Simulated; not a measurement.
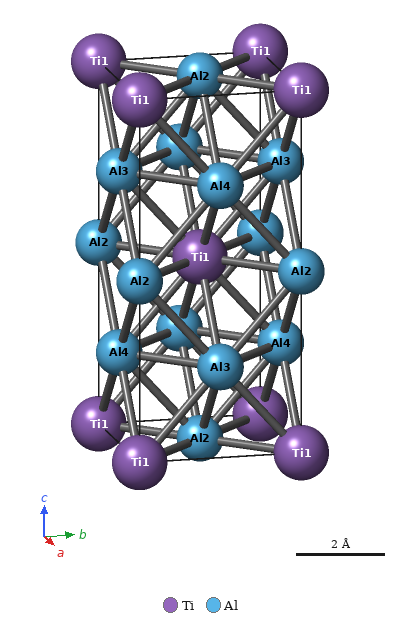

Fig. 1: The structure as given in the input (ball-and-stick view of the cell 2 times as large as that of the calculation, set on its symmetry axes, seen slightly off an axis; atoms are numbered from 1 in the order of the input). Near neighbours in the crystal (not all of them lie inside the picture): Ti has 12 Al at 2.70 to 2.87 Å; Al has 8 Al at 2.70 to 2.87 Å and 4 Ti at 2.70 to 2.87 Å.

**Geometry relaxation, with input and output: TiAl$_{3}$**

The run: geometry relaxation of TiAl$_{3}$ (I4/mmm, 4 atoms in the cell). Method and program: DFT, PBEsol, PAW with the program's default frozen-core files, scalar-relativistic, no spin polarisation.

The structure derives from a Materials Project entry. It belongs to a series of runs on one base structure; here: cell and atoms relaxed, PAW files. Figures and captions count atoms from 1; the log counts them from 0 in places.

What the program printed
```
Engine: dft, x86_64-unknown-linux-gnu
Pseudopotentials: kind: paw
Pseudopotential: Ti, paw, valence charge 12, recommended cutoff 420 eV (normal), Ti.paw
Pseudopotential: Al, paw, valence charge 3, recommended cutoff 420 eV (normal), Al.paw
Functional definition: PBEsol
  exchange = pbesol_x
  correlation = pbesol_c
Crystal: 4 atoms, lattice volume = 62.538 Å³
Basis set: ecut = 420 eV, 1203 PW (Γ), exchange–correlation on 72×72×72 points (8 copies of the dense FFT grid, shifted against one another)
Bands: 15, of which v1, the nominal top of the filled ones, is band 11 counted from 1 (10 counted from 0)
Symmetry: 16 space group operations
Space group: I4/mmm (ITA 139), of the structure as read, at distance tolerance 4.0e-5 Å
k-points: 196 of 2197
Non-local potential: Ti, projectors of the file, l = 0: 3, l = 1: 2, l = 2: 3, l = 3: 1
Non-local potential: Al, projectors of the file, l = 0: 2, l = 1: 2, l = 2: 1
PAW form: soft (Blöchl's): semilocal exchange-correlation on the pseudo side does not see the compensation charge
PAW frozen core: Ti, regenerated for the run's functional, and the local potential with it (the file was generated under x = pbe(κ = 0.804, μ = 0.2195149727645171), c = pbe(β = 0.06672455060314922))
PAW frozen core: Al, regenerated for the run's functional, and the local potential with it (the file was generated under x = pbe(κ = 0.804, μ = 0.2195149727645171), c = pbe(β = 0.06672455060314922))
PAW one-centre angular grid: Ti, 590 points (default); XC on 64 Gauss nodes
PAW one-centre angular grid: Al, 110 points (default); XC on 64 Gauss nodes
Initial density: superposition of atomic densities (neutral atoms: chi_scale 0, normalization atom), corrected by the library's trained network
Initial wavefunctions: pseudopotential atomic-orbital guess
Functional: x = pbesol(κ = 0.804, μ = 0.12345679012345678), c = pbesol(β = 0.046)
SCF iter   1: F=—  HF=-4049.169607 eV  |F-HF|=—  |Δ(HF+E_count)|=         —  Δρ=5.18e-3  dr2=1.84e-2  ethr=1.77e-3  ⟨swp⟩=5.7  Hψ=17377  notcnv=0
preconditioner: auto → Kerker (q_TF=auto, 2.275 Å⁻¹)  [metal: Δε(μ)=0.011 eV  Ē_g=5.570 eV  σ=0.050 eV  W_gap=0.05  n_scr=10 (ndim 8)  ℏωp=16.9 eV  f_vac=0.000  D(μ)=1.46/eV (n_scr^D=10)]
SCF iter   2: F=—  HF=-4049.166538 eV  |F-HF|=—  |Δ(HF+E_count)|=   3.07e-3  Δρ=2.04e-3  dr2=2.77e-3  ethr=8.77e-5  ⟨swp⟩=2.0  Hψ=5306  notcnv=0
SCF iter   3: F=—  HF=-4049.166046 eV  |F-HF|=—  |Δ(HF+E_count)|=   4.92e-4  Δρ=4.56e-4  dr2=1.76e-4  ethr=1.32e-5  ⟨swp⟩=2.2  Hψ=3717  notcnv=0
SCF iter   4: F=—  HF=-4049.166003 eV  |F-HF|=—  |Δ(HF+E_count)|=   4.32e-5  Δρ=4.80e-5  dr2=1.97e-6  ethr=8.38e-7  ⟨swp⟩=2.2  Hψ=3948  notcnv=0
SCF iter   5: F=—  HF=-4049.166011 eV  |F-HF|=—  |Δ(HF+E_count)|=   8.47e-6  Δρ=1.24e-5  dr2=8.44e-8  ethr=9.38e-9  ⟨swp⟩=2.2  Hψ=4094  notcnv=0
SCF iter   6: F=-4049.166011 eV  HF=-4049.166011 eV  |F-HF|=1.12e-9  |Δ(HF+E_count)|=   5.49e-9  Δρ=2.07e-6  dr2=2.56e-9  ethr=4.02e-10  ⟨swp⟩=2.0  Hψ=9861  notcnv=0
SCF 1 converged in 6 iterations: F = -4049.166011 eV  dr2 = 2.56e-9
  greatest PAW one-centre occupation: 0.999 electrons in one spin orbital (limit 2), on the Ti atom at site 0 (counted from 0), in its partial waves of l = 0
relax step   1: F+E_penalty+E_count = -4049.16601128 eV  Δ(F+E_penalty+E_count) = +0.000e0 eV  max|allowed force component| = 6.072e-18 eV/Å  Δτ_max = 0.0000 Å  P = -0.482 GPa  Ω = 62.538 Å³  (6 SCF iters, dr2 threshold 1.00e-7 eV, accepted)
Crystal: 4 atoms, lattice volume = 62.162 Å³
Initial density: handed on by an earlier stage of this run
Initial wavefunctions: those handed on with the density
iter 1 solved again at ethr=2.14e-7 eV; its pass at ethr=3.10e-3 eV (dr2=4.50e-5 eV) is discarded
SCF iter   1: F=—  HF=-4049.166481 eV  |F-HF|=—  |Δ(HF+E_count)|=         —  Δρ=1.94e-4  dr2=4.29e-5  ethr=2.14e-7  ⟨swp⟩=2.0  Hψ=18680  notcnv=0
preconditioner: auto → Kerker (q_TF=auto, 2.277 Å⁻¹)  [metal: Δε(μ)=0.005 eV  Ē_g=5.561 eV  σ=0.050 eV  W_gap=0.02  n_scr=10 (ndim 8)  ℏωp=17.0 eV  f_vac=0.000  D(μ)=1.49/eV (n_scr^D=10)]
SCF iter   2: F=—  HF=-4049.166473 eV  |F-HF|=—  |Δ(HF+E_count)|=   8.15e-6  Δρ=1.27e-4  dr2=1.89e-5  ethr=2.05e-7  ⟨swp⟩=1.0  Hψ=2940  notcnv=0
iter 3 did not close the SCF: its close was put off for the readings that it lacked (scf_convergence_deferred on its scf_iter line)
SCF iter   3: F=-4049.166464 eV  HF=-4049.166464 eV  |F-HF|=1.63e-7  |Δ(HF+E_count)|=   9.00e-6  Δρ=1.87e-5  dr2=2.57e-7  ethr=9.01e-8  ⟨swp⟩=2.3  Hψ=4146  notcnv=0
iter 4 did not close the SCF: its close was put off for the readings that it lacked (scf_convergence_deferred on its scf_iter line)
SCF iter   4: F=-4049.166464 eV  HF=-4049.166464 eV  |F-HF|=2.80e-9  |Δ(HF+E_count)|=   1.19e-7  Δρ=2.98e-6  dr2=4.68e-9  ethr=1.23e-9  ⟨swp⟩=2.2  Hψ=4341  notcnv=0
iter 5 did not close the SCF: its close was put off for the readings that it lacked (scf_convergence_deferred on its scf_iter line)
SCF iter   5: F=-4049.166464 eV  HF=-4049.166464 eV  |F-HF|=3.07e-10  |Δ(HF+E_count)|=   2.00e-9  Δρ=6.87e-7  dr2=3.54e-10  ethr=2.23e-11  ⟨swp⟩=2.3  Hψ=5028  notcnv=0
SCF iter   6: F=-4049.166464 eV  HF=-4049.166464 eV  |F-HF|=2.73e-11  |Δ(HF+E_count)|=  9.09e-11  Δρ=2.21e-7  dr2=3.13e-11  ethr=1.68e-12  ⟨swp⟩=1.0  Hψ=8761  notcnv=0
SCF 2 converged in 6 iterations: F = -4049.166464 eV  dr2 = 3.13e-11
relax step   2: F+E_penalty+E_count = -4049.16646390 eV  Δ(F+E_penalty+E_count) = -4.526e-4 eV  max|allowed force component| = 6.505e-18 eV/Å  Δτ_max = 0.0000 Å  P = +0.188 GPa  Ω = 62.162 Å³  energy of the carried Pulay correction = +1.159e-4 eV  (6 SCF iters, dr2 threshold 4.00e-7 eV, accepted)
Crystal: 4 atoms, lattice volume = 62.268 Å³
iter 1 solved again at ethr=1.65e-8 eV; its pass at ethr=3.10e-3 eV (dr2=3.47e-6 eV) is discarded
SCF iter   1: F=—  HF=-4049.166501 eV  |F-HF|=—  |Δ(HF+E_count)|=         —  Δρ=7.03e-5  dr2=3.74e-6  ethr=1.65e-8  ⟨swp⟩=2.0  Hψ=18307  notcnv=0
preconditioner: auto → Kerker (q_TF=auto, 2.276 Å⁻¹)  [metal: Δε(μ)=0.006 eV  Ē_g=5.556 eV  σ=0.050 eV  W_gap=0.03  n_scr=10 (ndim 8)  ℏωp=17.0 eV  f_vac=0.000  D(μ)=1.49/eV (n_scr^D=10)]
SCF iter   2: F=—  HF=-4049.166505 eV  |F-HF|=—  |Δ(HF+E_count)|=   4.81e-6  Δρ=4.37e-5  dr2=1.59e-6  ethr=1.65e-8  ⟨swp⟩=1.0  Hψ=2940  notcnv=0
iter 3 did not close the SCF: its close was put off for the readings that it lacked (scf_convergence_deferred on its scf_iter line)
SCF iter   3: F=-4049.166505 eV  HF=-4049.166505 eV  |F-HF|=1.82e-8  |Δ(HF+E_count)|=   7.50e-7  Δρ=6.56e-6  dr2=2.96e-8  ethr=7.56e-9  ⟨swp⟩=2.5  Hψ=4242  notcnv=0
iter 4 did not close the SCF: its close was put off for the readings that it lacked (scf_convergence_deferred on its scf_iter line)
SCF iter   4: F=-4049.166505 eV  HF=-4049.166505 eV  |F-HF|=7.51e-10  |Δ(HF+E_count)|=   1.32e-8  Δρ=1.39e-6  dr2=9.57e-10  ethr=1.41e-10  ⟨swp⟩=2.9  Hψ=4972  notcnv=0
iter 5 did not close the SCF: its close was put off for the readings that it lacked (scf_convergence_deferred on its scf_iter line)
SCF iter   5: F=-4049.166505 eV  HF=-4049.166505 eV  |F-HF|=1.11e-10  |Δ(HF+E_count)|=  5.45e-10  Δρ=3.88e-7  dr2=1.29e-10  ethr=4.56e-12  ⟨swp⟩=2.8  Hψ=5058  notcnv=0
SCF iter   6: F=-4049.166505 eV  HF=-4049.166505 eV  |F-HF|=4.09e-12  |Δ(HF+E_count)|=  2.64e-11  Δρ=8.40e-8  dr2=3.41e-12  ethr=1.00e-12  ⟨swp⟩=1.0  Hψ=7069  notcnv=0
SCF 3 converged in 6 iterations: F = -4049.166505 eV  dr2 = 3.41e-12
relax step   3: F+E_penalty+E_count = -4049.16650468 eV  Δ(F+E_penalty+E_count) = -4.077e-5 eV  max|allowed force component| = 1.388e-17 eV/Å  Δτ_max = 0.0000 Å  P = -0.000 GPa  Ω = 62.268 Å³  energy of the carried Pulay correction = +8.297e-5 eV  (6 SCF iters, dr2 threshold 1.89e-7 eV, accepted)
Initial wavefunctions: pseudopotential atomic-orbital guess (no wavefunctions were taken with the density)
iter 1 solved again at ethr=7.65e-8 eV; its pass at ethr=3.10e-3 eV (dr2=1.61e-5 eV) is discarded
SCF iter   1: F=—  HF=-4049.166420 eV  |F-HF|=—  |Δ(HF+E_count)|=         —  Δρ=3.17e-6  dr2=7.64e-10  ethr=7.65e-8  ⟨swp⟩=2.5  Hψ=24445  notcnv=0
eigensolver tolerance schedule: the retry pair's looser diagonalisation over-reported the residual by 21033.58 of it (diagonalisation noise at 1.08 of the residual, at the tolerance the schedule requests for it); recorded, not acted on — ethr = c·dr2/N_el stays at c = 1.0e-1
preconditioner: auto → Kerker (q_TF=auto, 2.276 Å⁻¹)  [metal: Δε(μ)=0.005 eV  Ē_g=5.556 eV  σ=0.050 eV  W_gap=0.03  n_scr=10 (ndim 8)  ℏωp=17.0 eV  f_vac=0.000  D(μ)=1.49/eV (n_scr^D=10)]
SCF iter   2: F=—  HF=-4049.166427 eV  |F-HF|=—  |Δ(HF+E_count)|=   7.48e-6  Δρ=1.66e-6  dr2=1.94e-10  ethr=3.64e-12  ⟨swp⟩=2.2  Hψ=5131  notcnv=0
iter 3 did not close the SCF: its close was put off for the readings that it lacked (scf_convergence_deferred on its scf_iter line)
SCF iter   3: F=-4049.166427 eV  HF=-4049.166427 eV  |F-HF|=1.82e-12  |Δ(HF+E_count)|=  4.36e-10  Δρ=1.57e-7  dr2=5.63e-12  ethr=1.00e-12  ⟨swp⟩=2.7  Hψ=4172  notcnv=0
iter 4 did not close the SCF: its close was put off for the readings that it lacked (scf_convergence_deferred on its scf_iter line)
SCF iter   4: F=-4049.166427 eV  HF=-4049.166427 eV  |F-HF|=4.55e-13  |Δ(HF+E_count)|=  1.82e-12  Δρ=4.91e-8  dr2=8.14e-13  ethr=1.00e-12  ⟨swp⟩=1.0  Hψ=2940  notcnv=0
iter 5 did not close the SCF: its close was put off for the readings that it lacked (scf_convergence_deferred on its scf_iter line)
SCF iter   5: F=-4049.166427 eV  HF=-4049.166427 eV  |F-HF|=0.00e0  |Δ(HF+E_count)|=  1.36e-12  Δρ=1.04e-8  dr2=9.27e-14  ethr=1.00e-12  ⟨swp⟩=1.0  Hψ=2940  notcnv=0
iter 6 did not close the SCF: its close was put off for the readings that it lacked (scf_convergence_deferred on its scf_iter line)
SCF iter   6: F=-4049.166427 eV  HF=-4049.166427 eV  |F-HF|=9.09e-13  |Δ(HF+E_count)|=  9.09e-13  Δρ=2.11e-9  dr2=3.15e-15  ethr=1.00e-12  ⟨swp⟩=1.0  Hψ=2940  notcnv=0
SCF iter   7: F=-4049.166427 eV  HF=-4049.166427 eV  |F-HF|=9.09e-13  |Δ(HF+E_count)|=    0.00e0  Δρ=7.10e-10  dr2=3.32e-16  ethr=1.00e-12  ⟨swp⟩=1.0  Hψ=6664  notcnv=0
SCF 4 converged in 7 iterations: F = -4049.166427 eV  dr2 = 3.32e-16
relax step   4: F+E_penalty+E_count = -4049.16642749 eV  Δ(F+E_penalty+E_count) = +7.719e-5 eV  max|allowed force component| = 1.388e-17 eV/Å  Δτ_max = 0.0000 Å  P = -0.003 GPa  Ω = 62.268 Å³  stress off target by 1.33e-2 GPa  SCF on the basis re-selected at this cell (its energy is not comparable with the rows above)  (7 SCF iters)
```

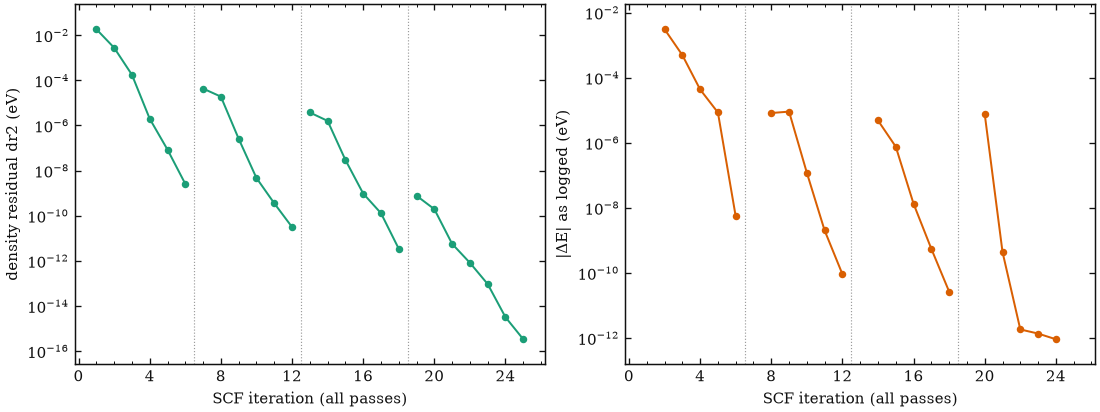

Fig. 2: Convergence of the self-consistent field: density residual dr2 and size of the energy change against the SCF iteration. The dotted lines part the SCF passes of the relaxation: geometry steps, rejected trials and re-solves on a re-selected basis. The passes take 6, 6, 6 and 7 iterations.

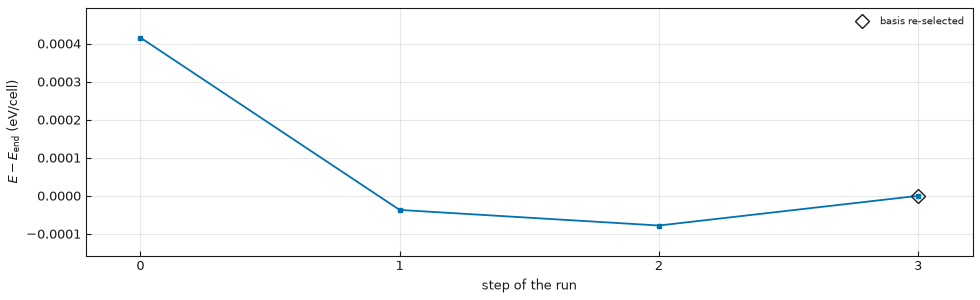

Fig. 3: Progress of the relaxation, step by step (the first geometry is step 0 here and step 1 in the log). After 2 geometry steps the energy has fallen by 0.5 meV per cell of the calculation. All forces vanish by symmetry, so only the cell relaxes. Pressure: −0.48 GPa at the start and 0.00 GPa at the end. The atoms keep their places relative to the cell (all moves are under 0.005 Å). A last SCF at the same geometry on a re-selected plane-wave basis shifts the energy by +0.1 meV per cell of the calculation.

```
basis re-selected at this cell: Δ(F+E_penalty+E_count) = +7.719e-5 eV, ΔP = -0.003 GPa vs the last step (what re-selecting the basis moved, of the pressure what is left beyond the Pulay correction that the steps carried, after the strain that the cell walked since its last selection, with what the two solves' SCF thresholds leave and, on support functions, any second-order correction that the steps lacked; it is no measure of the basis error at this ecutwfc). This SCF's stress stands 1.33e-2 GPa from its target on what of the cell is left free (relax.cell.stress_tol is 5.00e-2 GPa) and its largest allowed force component is 1.39e-17 eV/Å (relax.f_tol is 5.00e-3 eV/Å): within both
SCF converged after 7 iterations
Free energy (F): -4049.166427 eV
Harris-Foulkes:  -4049.166427 eV  (|F-HF|=9.09e-13)
Internal energy: -4049.153705 eV  (E = F + TS)
E sigma→0 (E₀):  -4049.160066 eV
Entropy (-TS):   -0.012723 eV (-3.181 meV/atom)
Fermi energy:    9.678112 eV
--- Per-component energies (eV) ---
  E_band       = -149.306994
  E_kinetic    = 344.637440
  E_local      = -1186.749507  (includes V_loc(G=0)·N_el)
  E_nonlocal   = 41.854317
  E_hartree    = 522.461701
  E_xc         = -216.681764
  E_vxc        = -211.269702  (∫ρ·V_xc dr)
  E_paw        = -2387.820014  (= ΣΔE_a)
  E_vpaw       = -182.703049  (= ΣTr[D̂ρ^β])
  E_aug_tail   = 0.000104  (compensation charges beyond the density's cutoff)
  E_ewald      = -1167.052783
  E_core_change = 0.196801  (= ΣΔE_core)
  E_smearing   = -0.012723  (= −TS)
  E_closure    = 0.000000  (closes the sum)
  Σ components = -4049.166427   (vs F -4049.166427, Δ=0.00e0)
--- Forces (eV/Å), atoms counted from 1 ---
  atom   1  Ti    -0.00000000    -0.00000000     0.00000000
  atom   2  Al     0.00000000     0.00000000     0.00000000
  atom   3  Al     0.00000000     0.00000000     0.00000000
  atom   4  Al    -0.00000000     0.00000000    -0.00000000
  max |Σ_I F_I| component: 3.47e-18 eV/Å
--- Stress (GPa, compression-positive) ---
        0.002057       0.000000       0.000000
        0.000000       0.002057      -0.000000
        0.000000      -0.000000      -0.013273
  P = ⅓ Tr σ = -0.0031 GPa (-0.031 kbar)
--- Relaxed structure (3 steps of the walk, 3 accepted, 1 SCFs on fresh bases) ---
  F+E_penalty+E_count = -4049.16642749 eV   max|allowed force component| = 1.388e-17 eV/Å   (the final SCF, on the basis selected at the relaxed cell)
  cell:  # Å, volume = 62.2679 Å³
    - [-1.9081328214153315, 1.9081328214153315, 4.275499856418634]
    - [1.9081328214153315, -1.9081328214153315, 4.275499856418634]
    - [1.9081328214153315, 1.9081328214153315, -4.275499856418634]
  atoms:
    - { symbol: Ti, position: [-2.3619288963573062e-36, -7.282614097101695e-36, -9.644542993459e-36] }
    - { symbol: Al, position: [0.5, 0.5, 4.260775454771017e-36] }
    - { symbol: Al, position: [0.75, 0.25, 0.49999999999999994] }
    - { symbol: Al, position: [0.25, 0.75, 0.49999999999999994] }
```

Trajectory as extended XYZ (Å, eV, eV/Å), 4 frames, from step=1 to step=4
```
4
Lattice="-1.9111 1.9111 4.2807 1.9111 -1.9111 4.2807 1.9111 1.9111 -4.2807" Properties=species:S:1:pos:R:3:forces:R:3 step=1 energy=-4049.16601 pressure_GPa=-0.48
Ti    0.0000    0.0000    0.0000    0.0000   0.0000   0.0000
Al    0.0000    0.0000    4.2807    0.0000   0.0000   0.0000
Al    0.0000    1.9111    2.1403    0.0000   0.0000   0.0000
Al    1.9111    0.0000    2.1403    0.0000   0.0000   0.0000
4
Lattice="-1.9076 1.9076 4.2708 1.9076 -1.9076 4.2708 1.9076 1.9076 -4.2708" Properties=species:S:1:pos:R:3:forces:R:3 step=2 energy=-4049.16646 pressure_GPa=0.19
Ti    0.0000    0.0000    0.0000    0.0000   0.0000   0.0000
Al    0.0000    0.0000    4.2708    0.0000   0.0000   0.0000
Al    0.0000    1.9076    2.1354    0.0000   0.0000   0.0000
Al    1.9076    0.0000    2.1354    0.0000   0.0000   0.0000
4
Lattice="-1.9081 1.9081 4.2755 1.9081 -1.9081 4.2755 1.9081 1.9081 -4.2755" Properties=species:S:1:pos:R:3:forces:R:3 step=3 energy=-4049.16651 pressure_GPa=-0.00
Ti    0.0000    0.0000    0.0000    0.0000   0.0000   0.0000
Al    0.0000    0.0000    4.2755    0.0000   0.0000   0.0000
Al    0.0000    1.9081    2.1378    0.0000   0.0000   0.0000
Al    1.9081    0.0000    2.1378    0.0000   0.0000   0.0000
4
Lattice="-1.9081 1.9081 4.2755 1.9081 -1.9081 4.2755 1.9081 1.9081 -4.2755" Properties=species:S:1:pos:R:3:forces:R:3 step=4 energy=-4049.16643 pressure_GPa=-0.00
Ti    0.0000    0.0000    0.0000    0.0000   0.0000   0.0000
Al    0.0000    0.0000    4.2755    0.0000   0.0000   0.0000
Al    0.0000    1.9081    2.1378    0.0000   0.0000   0.0000
Al    1.9081    0.0000    2.1378    0.0000   0.0000   0.0000
```

This output came from the following input.

Input
```yaml
crystal:
  lattice:
    - [-1.9111067713, 1.9111067713, 4.2806687947]
    - [1.9111067713, -1.9111067713, 4.2806687947]
    - [1.9111067713, 1.9111067713, -4.2806687947]
  atoms:
    - { symbol: Ti, position: [0.0, 0.0, 0.0] }
    - { symbol: Al, position: [0.5, 0.5, 0.0] }
    - { symbol: Al, position: [0.75, 0.25, 0.5] }
    - { symbol: Al, position: [0.25, 0.75, 0.5] }
kpoints:
  mp_grid: { grid: [13, 13, 13] }
scf:
  occupations: { method: fermi_dirac, width: 0.05 }
hamiltonian:
  xc: pbesol
  pseudopotentials: { kind: paw }
output:
  forces: true
  stress: true
relax:
  f_tol: 0.005
  max_steps: 50
  cell: {}
```

Launch command:
```bash
dft run input.yaml --threads 1 --pin off --max-ram 3072MiB --backend cpu --events-out ev --progress --plain --runs-dir out
```

Key numbers

- outcome: converged
- space group (tolerance 0.01 Å): I4/mmm (139)
- electrons treated: 21
- free energy: −4049.1664 eV
- Fermi energy: 9.678 eV
- pressure: 0.00 GPa
- final volume: 62.27 Å³
- largest force (length of the vector) at the end: under 0.001 eV/Å
- final cell: a = 5.056 Å, b = 5.056 Å, c = 5.056 Å, α = 135.65°, β = 135.65°, γ = 64.52°
- hardware: 1 thread of Intel Xeon (Sapphire Rapids), 64 GiB of memory available, shared host
- wall time: 35 s
- peak memory: 0.54 GiB
